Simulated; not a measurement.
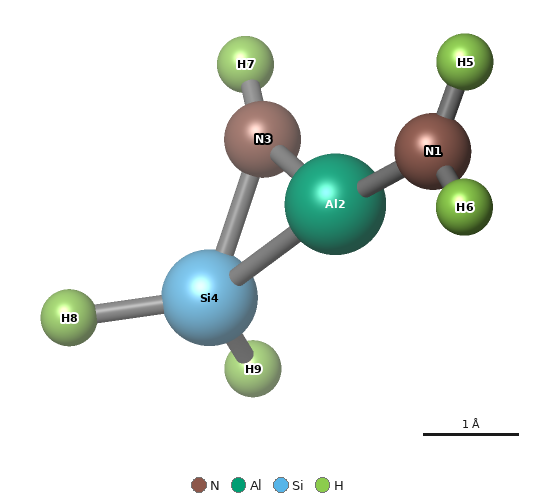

*The starting structure (ball-and-stick view, seen at an oblique angle; atoms are numbered from 1 in the order of the input). Sticks mark near contacts.*

Molecular dynamics of AlSiN2H5 (part 1 of 3)

- system: AlSiN2H5, SMILES [NH2][Al]1[NH][SiH2]1
- method: RKS revPBE-d4/def2-SVP

The geometry comes from this level: PBE0-D4/def2-TZVP. Figures and captions count atoms from 1; the log counts them from 0 in places.

**Input**
```yaml
crystal:
  periodic: [false, false, false]
  atoms:
    - {symbol: N, position_ang: [-0.544395, 1.930450, -1.184747]}
    - {symbol: Al, position_ang: [-0.284442, 0.476531, -0.228109]}
    - {symbol: N, position_ang: [1.020743, -0.689007, 0.061067]}
    - {symbol: Si, position_ang: [-0.216545, -1.382813, 1.110382]}
    - {symbol: H, position_ang: [0.137428, 2.353790, -1.793293]}
    - {symbol: H, position_ang: [-1.402568, 2.455996, -1.197651]}
    - {symbol: H, position_ang: [1.961428, -1.007565, -0.114199]}
    - {symbol: H, position_ang: [-0.685746, -2.757626, 0.759767]}
    - {symbol: H, position_ang: [0.102496, -1.425956, 2.569679]}
basis:
  gaussian: {orbitals: def2-SVP}
hamiltonian: {xc: {name: revPBE}, dispersion: d4}
md: {timestep: 0.5 fs, n_steps: 50, ensemble: nvt_langevin, temperature: 500, initial_velocities: maxwell_boltzmann, friction: 0.01, seed: 207}
```

Run as:
```bash
dft run in.yaml --threads 2 --pin off --events-out ev --progress --plain --max-ram 4352MiB
```

**Output**
```
Functional definition: revPBE
  name "revPBE"
  cite "Zhang & Yang, Phys. Rev. Lett. 80, 890 (1998) doi:10.1103/PhysRevLett.80.890"
  cite "Perdew, Burke & Ernzerhof, Phys. Rev. Lett. 77, 3865 (1996) doi:10.1103/PhysRevLett.77.3865"
  parameter kappa = 1.245
  parameter beta = 0.06672455060314922
  exchange = pbe_x(kappa = kappa, mu = beta*pi^2/3)
  correlation = pbe_c(beta = beta)
1023 factors; their error is unknown
mean field evaluation 1: about -17508.2405 eV, gradient 9.2e1 eV
mean field evaluation 2: about -17409.2556 eV, gradient 1.8e2 eV
mean field evaluation 4: about -17524.2524 eV, gradient 2.7e1 eV
mean field evaluation 8: about -17526.0212 eV, gradient 1.5e-1 eV
mean field evaluation 16: about -17525.9562 eV, gradient 3.5e-4 eV
mean field -17525.95621073 eV, -644.0670112244 hartree, gradient 6.3e-5 eV, S^2 0.000000; 0 other end points of the search recorded, 0 dependent functions left out
the calculation of the forces begins
reference -17525.95626288 eV, -644.0670131409 hartree; 23, 23 occupied and 66, 66 virtual orbitals, 1023 factors
md step     0: t =     0.00 fs  T =   444.4 K  F+E_penalty+E_count = -17526.44217276 eV  E_kin = 0.517040 eV  (27 SCF iters)
these checks for a lower state are left out or cut short: starts, cluster_reference, orbital_swaps, neighbouring_geometries, increment
1023 factors; their error is unknown
mean field -17525.94471162 eV, -644.0665886399 hartree, gradient 2.3e-5 eV, S^2 0.000000; 0 other end points of the search recorded, 0 dependent functions left out
the calculation of the forces begins
reference -17525.94476386 eV, -644.0665905599 hartree; 23, 23 occupied and 66, 66 virtual orbitals, 1023 factors
md step     1: t =     0.50 fs  T =   480.0 K  F+E_penalty+E_count = -17526.43107496 eV  E_kin = 0.558442 eV  (29 SCF iters, 3 dispersion substeps)
[... from here on the SCF iterations and repeated set-up lines of each step are left out, up to the last step ...]
md step     2: t =     1.00 fs  T =   437.5 K  F+E_penalty+E_count = -17526.40237791 eV  E_kin = 0.508956 eV  (30 SCF iters, 3 dispersion substeps)
md step     3: t =     1.50 fs  T =   447.5 K  F+E_penalty+E_count = -17526.36543496 eV  E_kin = 0.520599 eV  (30 SCF iters, 3 dispersion substeps)
md step     4: t =     2.00 fs  T =   417.6 K  F+E_penalty+E_count = -17526.32990339 eV  E_kin = 0.485812 eV  (30 SCF iters, 3 dispersion substeps)
md step     5: t =     2.50 fs  T =   410.9 K  F+E_penalty+E_count = -17526.30245179 eV  E_kin = 0.478041 eV  (30 SCF iters, 3 dispersion substeps)
md step     6: t =     3.00 fs  T =   373.7 K  F+E_penalty+E_count = -17526.28391297 eV  E_kin = 0.434795 eV  (30 SCF iters, 3 dispersion substeps)
md step     7: t =     3.50 fs  T =   366.4 K  F+E_penalty+E_count = -17526.27663873 eV  E_kin = 0.426275 eV  (29 SCF iters, 3 dispersion substeps)
md step     8: t =     4.00 fs  T =   366.8 K  F+E_penalty+E_count = -17526.27837280 eV  E_kin = 0.426769 eV  (30 SCF iters, 3 dispersion substeps)
md step     9: t =     4.50 fs  T =   351.5 K  F+E_penalty+E_count = -17526.28221583 eV  E_kin = 0.408912 eV  (29 SCF iters, 3 dispersion substeps)
md step    10: t =     5.00 fs  T =   352.4 K  F+E_penalty+E_count = -17526.28163543 eV  E_kin = 0.409984 eV  (29 SCF iters, 3 dispersion substeps)
md step    11: t =     5.50 fs  T =   369.5 K  F+E_penalty+E_count = -17526.27192011 eV  E_kin = 0.429895 eV  (29 SCF iters, 3 dispersion substeps)
md step    12: t =     6.00 fs  T =   350.2 K  F+E_penalty+E_count = -17526.25130473 eV  E_kin = 0.407374 eV  (29 SCF iters, 3 dispersion substeps)
md step    13: t =     6.50 fs  T =   319.8 K  F+E_penalty+E_count = -17526.21952306 eV  E_kin = 0.371992 eV  (29 SCF iters, 3 dispersion substeps)
md step    14: t =     7.00 fs  T =   309.9 K  F+E_penalty+E_count = -17526.17984875 eV  E_kin = 0.360485 eV  (29 SCF iters, 3 dispersion substeps)
md step    15: t =     7.50 fs  T =   261.1 K  F+E_penalty+E_count = -17526.14159860 eV  E_kin = 0.303720 eV  (29 SCF iters, 3 dispersion substeps)
md step    16: t =     8.00 fs  T =   262.6 K  F+E_penalty+E_count = -17526.11852495 eV  E_kin = 0.305526 eV  (30 SCF iters, 3 dispersion substeps)
md step    17: t =     8.50 fs  T =   265.8 K  F+E_penalty+E_count = -17526.11736943 eV  E_kin = 0.309162 eV  (30 SCF iters, 3 dispersion substeps)
md step    18: t =     9.00 fs  T =   258.3 K  F+E_penalty+E_count = -17526.12693126 eV  E_kin = 0.300468 eV  (29 SCF iters, 3 dispersion substeps)
md step    19: t =     9.50 fs  T =   263.5 K  F+E_penalty+E_count = -17526.13199387 eV  E_kin = 0.306496 eV  (30 SCF iters, 3 dispersion substeps)
md step    20: t =    10.00 fs  T =   248.6 K  F+E_penalty+E_count = -17526.12354544 eV  E_kin = 0.289253 eV  (30 SCF iters, 3 dispersion substeps)
md step    21: t =    10.50 fs  T =   258.5 K  F+E_penalty+E_count = -17526.10300413 eV  E_kin = 0.300781 eV  (30 SCF iters, 3 dispersion substeps)
md step    22: t =    11.00 fs  T =   254.0 K  F+E_penalty+E_count = -17526.07462868 eV  E_kin = 0.295444 eV  (30 SCF iters, 3 dispersion substeps)
md step    23: t =    11.50 fs  T =   267.9 K  F+E_penalty+E_count = -17526.04709518 eV  E_kin = 0.311649 eV  (30 SCF iters, 3 dispersion substeps)
md step    24: t =    12.00 fs  T =   256.0 K  F+E_penalty+E_count = -17526.02843552 eV  E_kin = 0.297830 eV  (30 SCF iters, 3 dispersion substeps)
md step    25: t =    12.50 fs  T =   249.4 K  F+E_penalty+E_count = -17526.02090230 eV  E_kin = 0.290163 eV  (30 SCF iters, 3 dispersion substeps)
md step    26: t =    13.00 fs  T =   263.1 K  F+E_penalty+E_count = -17526.02311368 eV  E_kin = 0.306085 eV  (30 SCF iters, 3 dispersion substeps)
md step    27: t =    13.50 fs  T =   284.3 K  F+E_penalty+E_count = -17526.03270477 eV  E_kin = 0.330699 eV  (31 SCF iters, 3 dispersion substeps)
md step    28: t =    14.00 fs  T =   287.8 K  F+E_penalty+E_count = -17526.04551803 eV  E_kin = 0.334801 eV  (31 SCF iters, 3 dispersion substeps)
md step    29: t =    14.50 fs  T =   304.2 K  F+E_penalty+E_count = -17526.05704758 eV  E_kin = 0.353904 eV  (31 SCF iters, 3 dispersion substeps)
md step    30: t =    15.00 fs  T =   318.2 K  F+E_penalty+E_count = -17526.06133129 eV  E_kin = 0.370131 eV  (31 SCF iters, 3 dispersion substeps)
md step    31: t =    15.50 fs  T =   338.2 K  F+E_penalty+E_count = -17526.05064374 eV  E_kin = 0.393465 eV  (31 SCF iters, 3 dispersion substeps)
md step    32: t =    16.00 fs  T =   304.2 K  F+E_penalty+E_count = -17526.02197756 eV  E_kin = 0.353870 eV  (31 SCF iters, 3 dispersion substeps)
md step    33: t =    16.50 fs  T =   241.2 K  F+E_penalty+E_count = -17525.98780161 eV  E_kin = 0.280649 eV  (31 SCF iters, 3 dispersion substeps)
md step    34: t =    17.00 fs  T =   249.0 K  F+E_penalty+E_count = -17525.97018263 eV  E_kin = 0.289626 eV  (30 SCF iters, 3 dispersion substeps)
md step    35: t =    17.50 fs  T =   279.8 K  F+E_penalty+E_count = -17525.98676263 eV  E_kin = 0.325509 eV  (31 SCF iters, 3 dispersion substeps)
md step    36: t =    18.00 fs  T =   329.3 K  F+E_penalty+E_count = -17526.02939975 eV  E_kin = 0.383068 eV  (30 SCF iters, 3 dispersion substeps)
md step    37: t =    18.50 fs  T =   360.0 K  F+E_penalty+E_count = -17526.07433205 eV  E_kin = 0.418825 eV  (30 SCF iters, 3 dispersion substeps)
md step    38: t =    19.00 fs  T =   375.9 K  F+E_penalty+E_count = -17526.10606659 eV  E_kin = 0.437338 eV  (29 SCF iters, 3 dispersion substeps)
md step    39: t =    19.50 fs  T =   378.4 K  F+E_penalty+E_count = -17526.11907381 eV  E_kin = 0.440246 eV  (29 SCF iters, 3 dispersion substeps)
md step    40: t =    20.00 fs  T =   365.0 K  F+E_penalty+E_count = -17526.11857936 eV  E_kin = 0.424624 eV  (29 SCF iters, 3 dispersion substeps)
md step    41: t =    20.50 fs  T =   359.6 K  F+E_penalty+E_count = -17526.11782948 eV  E_kin = 0.418339 eV  (30 SCF iters, 3 dispersion substeps)
md step    42: t =    21.00 fs  T =   386.7 K  F+E_penalty+E_count = -17526.12706651 eV  E_kin = 0.449868 eV  (30 SCF iters, 3 dispersion substeps)
md step    43: t =    21.50 fs  T =   409.5 K  F+E_penalty+E_count = -17526.14672681 eV  E_kin = 0.476405 eV  (30 SCF iters, 3 dispersion substeps)
md step    44: t =    22.00 fs  T =   433.1 K  F+E_penalty+E_count = -17526.16805612 eV  E_kin = 0.503884 eV  (30 SCF iters, 3 dispersion substeps)
md step    45: t =    22.50 fs  T =   447.4 K  F+E_penalty+E_count = -17526.18278096 eV  E_kin = 0.520430 eV  (31 SCF iters, 3 dispersion substeps)
md step    46: t =    23.00 fs  T =   440.0 K  F+E_penalty+E_count = -17526.18524293 eV  E_kin = 0.511919 eV  (31 SCF iters, 3 dispersion substeps)
md step    47: t =    23.50 fs  T =   480.0 K  F+E_penalty+E_count = -17526.17512541 eV  E_kin = 0.558373 eV  (30 SCF iters, 3 dispersion substeps)
md step    48: t =    24.00 fs  T =   496.6 K  F+E_penalty+E_count = -17526.15545060 eV  E_kin = 0.577752 eV  (31 SCF iters, 3 dispersion substeps)
md step    49: t =    24.50 fs  T =   468.6 K  F+E_penalty+E_count = -17526.13045763 eV  E_kin = 0.545093 eV  (31 SCF iters, 3 dispersion substeps)
these checks for a lower state are left out or cut short: starts, cluster_reference, orbital_swaps, neighbouring_geometries, increment
1023 factors; their error is unknown
mean field -17525.63417702 eV, -644.0551767039 hartree, gradient 9.7e-6 eV, S^2 0.000000; 0 other end points of the search recorded, 0 dependent functions left out
the calculation of the forces begins
reference -17525.63422950 eV, -644.0551786327 hartree; 23, 23 occupied and 66, 66 virtual orbitals, 1023 factors
1023 factors; their error is unknown
mean field evaluation 416: about -17523.7544 eV, gradient 2.7e1 eV
mean field -17525.63417702 eV, -644.0551767039 hartree, gradient 1.1e-5 eV, S^2 0.000000; 1 other end points of the search recorded, 0 dependent functions left out
the calculation of the forces begins
reference -17525.63422950 eV, -644.0551786327 hartree; 23, 23 occupied and 66, 66 virtual orbitals, 1023 factors
md step    50: t =    25.00 fs  T =   454.7 K  F+E_penalty+E_count = -17526.10594927 eV  E_kin = 0.528974 eV  (29 SCF iters, 3 dispersion substeps)
```

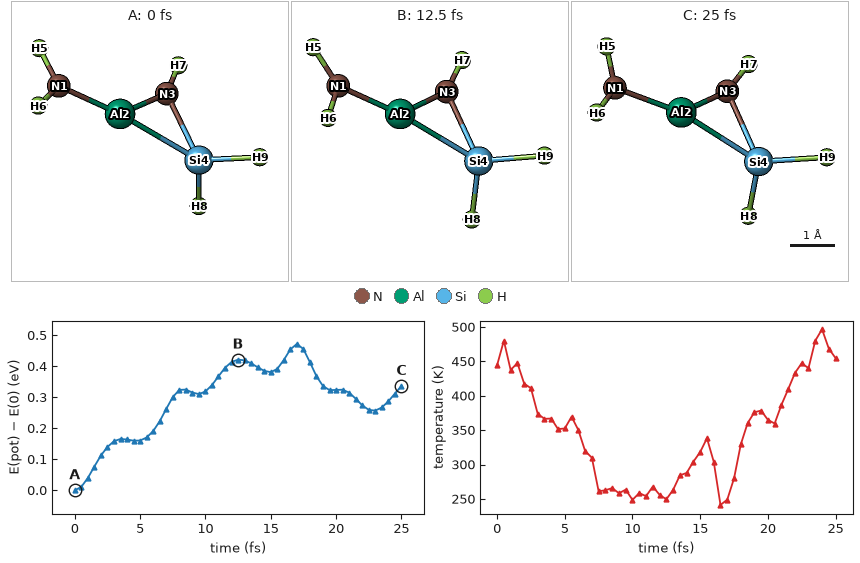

*Frames of the molecular dynamics (ball-and-stick, seen at a tilt) above the curves, on which the letters mark them.*

The trajectory kept here has 51 frames over 25 fs. The temperature starts at 444 K, ranges from 241 to 497 K and averages 358 K over the second half. The potential energy ends 0.336 eV above its first value. After an unweighted best fit of the last frame on the first, the root-mean-square displacement is 0.23 Å.

```
Total energy: -17526.10600175 eV, -644.0725159431 hartree
Atom 0 at    -0.533873     1.962308    -1.257814 Å, force    -2.098451    -0.340373     0.808353 eV/Å
Atom 1 at    -0.201522     0.479094    -0.205734 Å, force     0.019624     1.285254    -0.811718 eV/Å
Atom 2 at     1.118326    -0.713566     0.104126 Å, force     0.889096    -1.058511     0.764932 eV/Å
Atom 3 at    -0.286165    -1.367003     1.131174 Å, force     0.541818    -0.551288     0.671220 eV/Å
Atom 4 at     0.128112     2.701920    -1.415686 Å, force     0.841811     0.534900    -0.216340 eV/Å
Atom 5 at    -1.493765     2.453847    -1.231158 Å, force     1.566745    -1.077103     0.046827 eV/Å
Atom 6 at     2.110124    -1.130405     0.168086 Å, force    -1.704570     0.832663    -0.448955 eV/Å
Atom 7 at    -1.059416    -2.609887     0.653885 Å, force     0.400608     0.098529     0.191049 eV/Å
Atom 8 at     0.157271    -1.649602     2.640416 Å, force    -0.456680     0.275930    -1.005368 eV/Å
Dipole moment:     0.077084     0.431291    -0.097795 e Å
```

**Trajectory as extended XYZ (Å, eV, eV/Å), 48 of the 51 frames kept, from step=0 to step=50**
```
9
Properties=species:S:1:pos:R:3:forces:R:3 step=0 time_fs=0.0 energy=-17526.44217 temperature=444.4
N    -0.5444    1.9304   -1.1847    0.0523  -0.2059   0.1287
Al   -0.2844    0.4765   -0.2281   -0.4307   0.1165   0.1019
N     1.0207   -0.6890    0.0611    0.4158   0.1603  -0.2990
Si   -0.2165   -1.3828    1.1104   -0.5130  -0.1979   0.3691
H     0.1374    2.3538   -1.7933    0.4714   0.3175  -0.4390
H    -1.4026    2.4560   -1.1977   -0.6000   0.3869  -0.0234
H     1.9614   -1.0076   -0.1142    0.6602  -0.2434  -0.1085
H    -0.6857   -2.7576    0.7598   -0.1230  -0.3277  -0.0833
H     0.1025   -1.4260    2.5697    0.0671  -0.0064   0.3534
9
Properties=species:S:1:pos:R:3:forces:R:3 step=1 time_fs=0.5 energy=-17526.43108 temperature=480.0
N    -0.5428    1.9266   -1.1831    0.4182   0.3497  -0.4293
Al   -0.2846    0.4769   -0.2286   -0.3451  -0.0090   0.1548
N     1.0226   -0.6900    0.0610   -0.1121   0.3344  -0.2137
Si   -0.2171   -1.3827    1.1102   -0.4945  -0.0775   0.2213
H     0.1319    2.3851   -1.8021    0.0255  -0.0733   0.0398
H    -1.4076    2.4452   -1.1963   -0.5710   0.3203   0.0096
H     1.9588   -0.9921   -0.1087    1.1172  -0.4151  -0.1828
H    -0.7071   -2.7455    0.7632   -0.1338  -0.4147  -0.1095
H     0.1048   -1.4245    2.5595    0.0957  -0.0148   0.5099
9
Properties=species:S:1:pos:R:3:forces:R:3 step=2 time_fs=1.0 energy=-17526.40238 temperature=437.5
N    -0.5410    1.9230   -1.1815    0.6804   0.9331  -0.9493
Al   -0.2847    0.4773   -0.2294   -0.2604  -0.1364   0.2110
N     1.0245   -0.6910    0.0610   -0.5594   0.4654  -0.1465
Si   -0.2179   -1.3825    1.1100   -0.4798   0.0162   0.0771
H     0.1264    2.4162   -1.8106   -0.3623  -0.4671   0.4803
H    -1.4133    2.4349   -1.1949   -0.4947   0.2314   0.0394
H     1.9581   -0.9777   -0.1035    1.4890  -0.5465  -0.2375
H    -0.7302   -2.7345    0.7663   -0.1339  -0.4707  -0.1258
H     0.1075   -1.4225    2.5504    0.1211  -0.0253   0.6513
9
Properties=species:S:1:pos:R:3:forces:R:3 step=3 time_fs=1.5 energy=-17526.36543 temperature=447.5
N    -0.5391    1.9195   -1.1799    0.8284   1.4979  -1.3997
Al   -0.2850    0.4777   -0.2301   -0.1728  -0.2637   0.2680
N     1.0266   -0.6918    0.0612   -0.8349   0.5292  -0.1089
Si   -0.2188   -1.3825    1.1099   -0.4602   0.0851  -0.0326
H     0.1190    2.4464   -1.8189   -0.6581  -0.8336   0.8519
H    -1.4194    2.4249   -1.1928   -0.3955   0.1337   0.0674
H     1.9610   -0.9653   -0.0984    1.6809  -0.6130  -0.2588
H    -0.7543   -2.7244    0.7690   -0.1251  -0.5014  -0.1356
H     0.1104   -1.4219    2.5438    0.1373  -0.0342   0.7483
9
Properties=species:S:1:pos:R:3:forces:R:3 step=4 time_fs=2.0 energy=-17526.32990 temperature=417.6
N    -0.5371    1.9163   -1.1785    0.9012   1.9827  -1.7561
Al   -0.2852    0.4783   -0.2304   -0.0846  -0.3806   0.3183
N     1.0289   -0.6925    0.0615   -0.8599   0.5111  -0.1102
Si   -0.2197   -1.3825    1.1097   -0.4331   0.1441  -0.1111
H     0.1092    2.4754   -1.8256   -0.8513  -1.1485   1.1375
H    -1.4253    2.4139   -1.1896   -0.3223   0.0574   0.0914
H     1.9686   -0.9552   -0.0929    1.6176  -0.6007  -0.2370
H    -0.7786   -2.7145    0.7719   -0.1144  -0.5249  -0.1451
H     0.1131   -1.4227    2.5392    0.1469  -0.0407   0.8122
```

The run behind this (9 atoms in its input) took 71 s of wall time on 2 threads of Arm Neoverse V1. The host was shared with other jobs. The program was a development build.
